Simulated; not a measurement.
# MnF3: parallel and opposed starts

Does MnF3 prefer parallel or opposed moments?

Calculated with an electronic-structure code; LDA with U = 4 eV on Mn d; plane-wave spin-polarised DFT, collinear, default PAW files, self-consistent single point.

## 1. Starting point

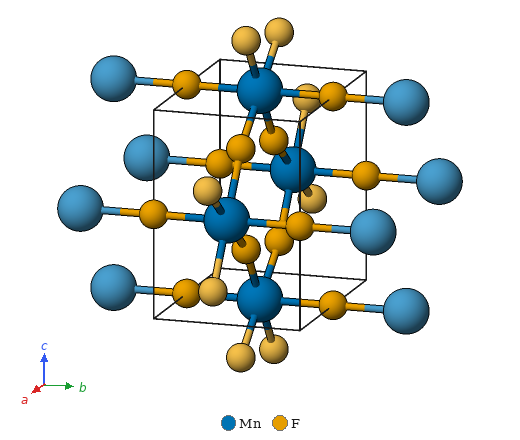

The starting structure, seen slightly off an axis (manganese blue, fluorine orange). Some periodic images of atoms are drawn too.

## 2. Run 1 (ferro ++)

The first start has every moment pointing the same way.

File input.yaml:

```yaml
crystal:
  lattice:
    - [5.3287367692, 0.0, 0.0]
    - [0.0, 3.82871744, 0.0]
    - [-0.0009099417, 0.0, 5.362995982]
  atoms:
    - { symbol: Mn, position: [0.0, 0.5, 0.5], spin: 4.5 }
    - { symbol: Mn, position: [0.5, 0.5, 0.0], spin: 4.5 }
    - { symbol: F, position: [0.0, 0.0, 0.5] }
    - { symbol: F, position: [0.78905626, 0.5, 0.79111172] }
    - { symbol: F, position: [0.70938645, 0.5, 0.28968939] }
    - { symbol: F, position: [0.5, 0.0, 0.0] }
    - { symbol: F, position: [0.29061355, 0.5, 0.71031061] }
    - { symbol: F, position: [0.21094374, 0.5, 0.20888828] }
magnetization:
  spin_polarized: true
kpoints:
  mp_grid: { grid: [6, 8, 6] }
hamiltonian:
  xc: lda
  hubbard:
    sites: [{ species: Mn, l: d, u_eff: 4.0 }]
    projectors: ortho-atomic
scf:
  occupations: { method: fermi_dirac, width: 0.05 }
checkpoint:
  write: ground.run
  compress: false
  write_wavefunctions: false
  write_every: 100000
```

Command:

```bash
$ dft run input.yaml --threads 4 --pin off --max-ram 8192MiB --backend cpu --events-out ev --progress --plain --runs-dir out
```

Numbers of over 12 decimals in the logs are rounded to 6 here.

Output:

```text
Engine: dft, aarch64-unknown-linux-gnu
Pseudopotentials: kind: paw
Pseudopotential: Mn, paw, valence charge 15, recommended cutoff 420 eV (normal), Mn.paw
Pseudopotential: F, paw, valence charge 7, recommended cutoff 420 eV (normal), F.paw
Functional definition: SPW92
  exchange = slater_x
  correlation = pw_c
Crystal: 8 atoms, lattice volume = 109.417 Å³
Basis set: ecut = 420 eV, 2101 PW (Γ)
Bands: 49, of which v1, the nominal top of the filled ones, is band 36 counted from 1 (35 counted from 0)
Symmetry: 4 space group operations
Space group: P2/m (ITA 10), of the structure as read, at distance tolerance 4.8e-5 Å
Magnetic group: BNS 10.42 (UNI 49), of the structure as read, at distance tolerance 4.8e-5 Å
k-points: 100 of 288
Non-local potential: Mn, projectors of the file, l = 0: 3, l = 1: 2, l = 2: 3, l = 3: 1
Non-local potential: F, projectors of the file, l = 0: 2, l = 1: 2, l = 2: 1
PAW form: soft (Blöchl's): semilocal exchange-correlation on the pseudo side does not see the compensation charge
PAW frozen core: Mn, regenerated for the run's functional, and the local potential with it (the file was generated under x = pbe(κ = 0.804, μ = 0.219515), c = pbe(β = 0.066725))
PAW frozen core: F, regenerated for the run's functional, and the local potential with it (the file was generated under x = pbe(κ = 0.804, μ = 0.219515), c = pbe(β = 0.066725))
PAW one-centre angular grid: Mn, 590 points (default); XC on 64 Gauss nodes
PAW one-centre angular grid: F, 110 points (default); XC on 64 Gauss nodes
Initial density: superposition of atomic densities (chi_scale 0.1, normalization cell, long waves kept (reshape's long-wave potential 0.04 eV rms))
Starting moments: Σ|m| = 9 μB on 2 of 8 sites
Initial wavefunctions: pseudopotential atomic-orbital guess
Functional: x = slater, c = lda
SCF iter   1: F=—  HF=-12463.598185 eV  |F-HF|=—  |Δ(HF+E_count)|=         —  Δρ=3.90e-1 (↑1.48e-1 ↓3.90e-1)  dr2=3.07e2  dr2_m=1.56e1  M=6.430 μB ∫|m|=6.430 μB  β_m=0.30  ethr=3.10e-3  ⟨swp⟩=6.4  Hψ=39898  notcnv=0  defer=45
preconditioner: auto → none  [metal: Δε(μ)=0.000 eV  Ē_g=14.252 eV  σ=0.050 eV  W_gap=0.00  n_scr=30 (ndim 8)  ℏωp=26.6 eV  f_vac=0.214  D(μ)=17.33/eV (n_scr^D=282)  sad-step TF]
SCF iter   2: F=—  HF=-12444.320817 eV  |F-HF|=—  |Δ(HF+E_count)|=    1.93e1  Δρ=8.64e-2 (↑7.02e-2 ↓8.64e-2)  dr2=1.26e1  dr2_m=7.04e-1  M=8.000 μB ∫|m|=8.205 μB  β_m=1.00  ethr=3.10e-3  ⟨swp⟩=4.0  Hψ=26087  notcnv=0  defer=596
SCF iter   3: F=—  HF=-12442.370318 eV  |F-HF|=—  |Δ(HF+E_count)|=    1.95e0  Δρ=4.20e-2 (↑3.88e-2 ↓4.20e-2)  dr2=3.56e0  dr2_m=1.19e-1  M=8.000 μB ∫|m|=8.337 μB  β_m=0.30  ethr=3.10e-3  ⟨swp⟩=3.0  Hψ=21193  notcnv=0  defer=799
SCF iter   4: F=—  HF=-12442.796214 eV  |F-HF|=—  |Δ(HF+E_count)|=   4.26e-1  Δρ=4.86e-2 (↑4.86e-2 ↓2.24e-2)  dr2=4.76e0  dr2_m=4.32e-1  M=8.000 μB ∫|m|=8.339 μB  β_m=0.30  ethr=3.10e-3  ⟨swp⟩=3.0  Hψ=20533  notcnv=0  defer=808
SCF iter   5: F=—  HF=-12442.643328 eV  |F-HF|=—  |Δ(HF+E_count)|=   1.53e-1  Δρ=1.68e-2 (↑1.15e-2 ↓1.68e-2)  dr2=3.35e-1  dr2_m=6.80e-2  M=8.000 μB ∫|m|=8.397 μB  β_m=1.00  ethr=3.10e-3  ⟨swp⟩=2.5  Hψ=13512  notcnv=0  defer=821
SCF iter   6: F=—  HF=-12443.001094 eV  |F-HF|=—  |Δ(HF+E_count)|=   3.58e-1  Δρ=3.17e-2 (↑3.17e-2 ↓3.76e-3)  dr2=1.36e0  dr2_m=2.62e-1  M=8.000 μB ∫|m|=8.408 μB  β_m=0.30  ethr=4.65e-4  ⟨swp⟩=3.0  Hψ=20107  notcnv=0  defer=822
SCF iter   7: F=—  HF=-12442.975217 eV  |F-HF|=—  |Δ(HF+E_count)|=   2.59e-2  Δρ=4.72e-3 (↑4.72e-3 ↓3.56e-3)  dr2=2.51e-2  dr2_m=1.07e-2  M=8.000 μB ∫|m|=8.422 μB  β_m=0.30  ethr=4.65e-4  ⟨swp⟩=2.9  Hψ=14450  notcnv=0  defer=824
SCF iter   8: F=—  HF=-12443.026325 eV  |F-HF|=—  |Δ(HF+E_count)|=   5.11e-2  Δρ=8.47e-3 (↑8.47e-3 ↓3.17e-3)  dr2=1.54e-1  dr2_m=1.31e-2  M=8.000 μB ∫|m|=8.422 μB  β_m=0.30  ethr=3.49e-5  ⟨swp⟩=2.0  Hψ=18722  notcnv=0  defer=824
SCF iter   9: F=—  HF=-12443.031451 eV  |F-HF|=—  |Δ(HF+E_count)|=   5.13e-3  Δρ=3.81e-3 (↑3.81e-3 ↓2.46e-3)  dr2=1.33e-2  dr2_m=7.64e-3  M=8.000 μB ∫|m|=8.426 μB  β_m=0.30  ethr=3.49e-5  ⟨swp⟩=2.1  Hψ=15390  notcnv=0  defer=824
SCF iter  10: F=—  HF=-12443.042484 eV  |F-HF|=—  |Δ(HF+E_count)|=   1.10e-2  Δρ=6.70e-3 (↑6.70e-3 ↓1.42e-3)  dr2=5.48e-2  dr2_m=1.35e-2  M=8.000 μB ∫|m|=8.430 μB  β_m=0.30  ethr=1.85e-5  ⟨swp⟩=2.0  Hψ=10219  notcnv=0  defer=824
[...]
spin-set hold released at iteration 15 (site moments' squared step at or under half its running peak, from the soft ceiling on): the magnetisation degrees of freedom join the quasi-Newton model from the next iteration; the mixer history was flushed
[...]
SCF 1 converged in 25 iterations: F = -12443.047380 eV  dr2 = 2.60e-9
  greatest PAW one-centre occupation: 1.002 electrons in one spin orbital (limit 2), on the Mn atom at site 0 (counted from 0), in its partial waves of l = 1
Initial density: read from a saved state, or passed on in memory by an earlier SCF of this step, an earlier step, the calling program or the single point that the run made first
Starting moments: Σ|m| = 9 μB on 2 of 8 sites; this step starts from the density that it was given
[...]
preconditioner: auto → none  [metal: Δε(μ)=0.004 eV  Ē_g=15.561 eV  σ=0.050 eV  W_gap=0.02  n_scr=30 (ndim 8)  ℏωp=26.6 eV  f_vac=0.267  D(μ)=1.86/eV (n_scr^D=10)]
[...]
SCF iter   3: F=—  HF=-12443.049850 eV  |F-HF|=—  |Δ(HF+E_count)|=   2.71e-2  Δρ=4.69e-3 (↑4.69e-3 ↓8.61e-4)  dr2=3.72e-2  dr2_m=4.16e-3  M=8.000 μB ∫|m|=8.437 μB  ethr=1.39e-6  ⟨swp⟩=1.0  Hψ=30030  notcnv=0
SCF iter   4: F=—  HF=-12443.047440 eV  |F-HF|=—  |Δ(HF+E_count)|=   2.41e-3  Δρ=5.86e-4 (↑5.86e-4 ↓2.14e-4)  dr2=4.77e-4  dr2_m=6.37e-5  M=8.000 μB ∫|m|=8.438 μB  ethr=1.39e-6  ⟨swp⟩=1.0  Hψ=28064  notcnv=0
SCF iter   5: F=—  HF=-12443.047380 eV  |F-HF|=—  |Δ(HF+E_count)|=   6.01e-5  Δρ=5.06e-5 (↑5.06e-5 ↓3.18e-5)  dr2=3.97e-6  dr2_m=4.38e-7  M=8.000 μB ∫|m|=8.438 μB  ethr=6.62e-7  ⟨swp⟩=1.0  Hψ=20480  notcnv=0
SCF iter   6: F=-12443.047380 eV  HF=-12443.047380 eV  |F-HF|=1.00e-8  |Δ(HF+E_count)|=   1.59e-7  Δρ=2.60e-6 (↑2.60e-6 ↓2.46e-6)  dr2=1.18e-8  dr2_m=2.30e-9  M=8.000 μB ∫|m|=8.438 μB  ethr=1.39e-10  ⟨swp⟩=2.0  Hψ=26345  notcnv=0
SCF iter   7: F=-12443.047380 eV  HF=-12443.047380 eV  |F-HF|=1.01e-8  |Δ(HF+E_count)|=  6.37e-11  Δρ=2.60e-6 (↑2.60e-6 ↓2.47e-6)  dr2=1.20e-8  dr2_m=2.31e-9  M=8.000 μB ∫|m|=8.438 μB  ethr=1.64e-11  ⟨swp⟩=1.3  Hψ=32850  notcnv=0
SCF 2 converged in 7 iterations: F = -12443.047380 eV  dr2 = 1.20e-8
SCF iter   1: F=—  HF=-12442.549056 eV  |F-HF|=—  |Δ(HF+E_count)|=         —  Δρ=3.05e-2 (↑3.05e-2 ↓1.98e-6)  dr2=7.09e-1  dr2_m=2.33e-1  M=8.000 μB ∫|m|=8.248 μB  ethr=1.39e-6  ⟨swp⟩=1.0  Hψ=65817  notcnv=0
preconditioner: auto → none  [metal: Δε(μ)=0.017 eV  Ē_g=15.567 eV  σ=0.050 eV  W_gap=0.08  n_scr=30 (ndim 8)  ℏωp=26.6 eV  f_vac=0.267  D(μ)=1.97/eV (n_scr^D=10)]
SCF iter   2: F=—  HF=-12443.102532 eV  |F-HF|=—  |Δ(HF+E_count)|=         —  Δρ=1.92e-2 (↑1.92e-2 ↓2.74e-3)  dr2=6.09e-1  dr2_m=7.51e-2  M=8.000 μB ∫|m|=8.436 μB  ethr=1.39e-6  ⟨swp⟩=1.0  Hψ=41844  notcnv=0
SCF iter   3: F=—  HF=-12443.047353 eV  |F-HF|=—  |Δ(HF+E_count)|=   5.52e-2  Δρ=2.14e-4 (↑2.14e-4 ↓1.18e-4)  dr2=4.51e-5  dr2_m=1.18e-5  M=8.000 μB ∫|m|=8.438 μB  ethr=1.39e-6  ⟨swp⟩=1.0  Hψ=24770  notcnv=0
SCF iter   4: F=-12443.047380 eV  HF=-12443.047380 eV  |F-HF|=2.79e-9  |Δ(HF+E_count)|=   2.77e-5  Δρ=1.66e-6 (↑1.66e-6 ↓1.06e-6)  dr2=4.43e-9  dr2_m=5.46e-10  M=8.000 μB ∫|m|=8.438 μB  ethr=1.39e-10  ⟨swp⟩=2.1  Hψ=26266  notcnv=0
SCF iter   5: F=-12443.047380 eV  HF=-12443.047380 eV  |F-HF|=2.91e-9  |Δ(HF+E_count)|=  1.35e-10  Δρ=1.68e-6 (↑1.68e-6 ↓1.08e-6)  dr2=4.59e-9  dr2_m=5.55e-10  M=8.000 μB ∫|m|=8.438 μB  ethr=6.16e-12  ⟨swp⟩=1.3  Hψ=34471  notcnv=0
SCF 3 converged in 5 iterations: F = -12443.047380 eV  dr2 = 4.59e-9
an SCF from another whole filling of 1 corrected shell (1 electron), with the run's symmetry operations kept, reached no lower state that the run goes on to. This is no proof of a minimum. Whole fillings of corrected shells: 2 of 2 tried, 0 with no close
SCF converged after 25 iterations
Magnetization: 8.0000 μB (40.0000 up, 32.0000 down)
Absolute magnetization: 8.4659 μB (∫|ρ↑−ρ↓|, with the PAW one-centre terms)
Spin contamination: 0.1617 ħ² per cell (⟨S²⟩ above its minimum at these occupations)
Per-site moments (μB) at R_I (Å): [(3.460926, 0.789672972), (3.410195, 0.785715), (-0.00356993, 0.789672972), (-0.00374704, 0.785715), (-0.00378288, 0.788946), (-0.00150364, 0.789672972), (-0.00378288, 0.788946), (-0.00374704, 0.785715)]
Free energy (F): -12443.047380 eV
Harris-Foulkes:  -12443.047380 eV  (|F-HF|=2.71e-10)
Internal energy: -12443.037175 eV  (E = F + TS)
E sigma→0 (E₀):  -12443.042278 eV
Entropy (-TS):   -0.010205 eV (-1.276 meV/atom)
Fermi energy:    2.845232 eV
--- Per-component energies (eV) ---
  E_band       = -1135.529914
  E_kinetic    = 1817.093193
  E_local      = -9937.040379  (includes V_loc(G=0)·N_el)
  E_nonlocal   = 952.987068
  E_hartree    = 3961.351741
  E_xc         = -684.988648
  E_vxc        = -884.942769  (∫ρ·V_xc dr)
  E_hubbard    = 3.511915  (on-site DFT+U / exact-exchange correction)
  E_vhub       = -12.971184  (the Hubbard potential's part of the band-sum identity)
  E_paw        = -3608.472684  (= ΣΔE_a)
  E_vpaw       = -993.370122  (= ΣTr[D̂ρ^β])
  E_aug_tail   = 0.011915  (compensation charges beyond the density's cutoff)
  E_ewald      = -4948.938712
  E_core_change = 1.447416  (= ΣΔE_core)
  E_smearing   = -0.010205  (= −TS)
  E_closure    = -0.000000  (closes the sum)
  Σ components = -12443.047380   (vs F -12443.047380, Δ=0.00e0)
Occupation matrices written to <dir>
```

Elapsed: 3.4 min, on 4 threads of Arm Neoverse V2, shared host; peak memory 2.8 GiB.

Site moment by atom:

```csv
atom,site moment (μB)
Mn1,3.46
Mn2,3.41
F3,0.00
F4,0.00
F5,0.00
F6,0.00
F7,0.00
F8,0.00
```

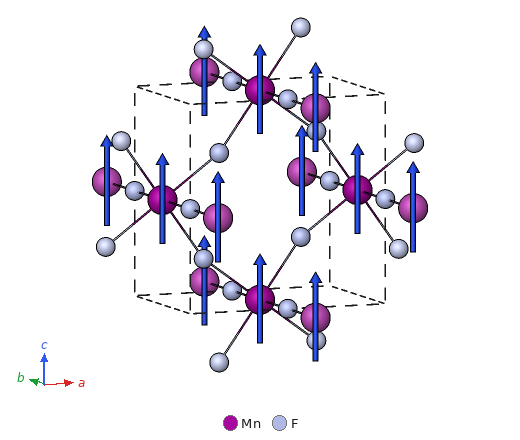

Site moment as arrows, the longest 3.46 μB. Up and down stand for the sign. Arrows give size and sign along the axis of quantisation, drawn up and down the page. Some periodic images of atoms are drawn too.

The run ends ferromagnetic, with moments up to 3.46 μB.

(Continued in part 2 of 2.)

[Logs and program files are shortened in this print: banners, set-up blocks, solver, clock and traceback lines can be left out without a mark of their own.]

[Logs are printed without paths, hosts, clocks, repeated set-up lines and the standing remarks that a program may print on its own settings, such as how far it seeks lower states.]

[Hosts, paths, dates, database ids (printed as entryN), source tags and the programs' standing remarks are cut or masked in the printed files.]

[Where a cell is said to come from a database of computed structures, the database is the Materials Project.]
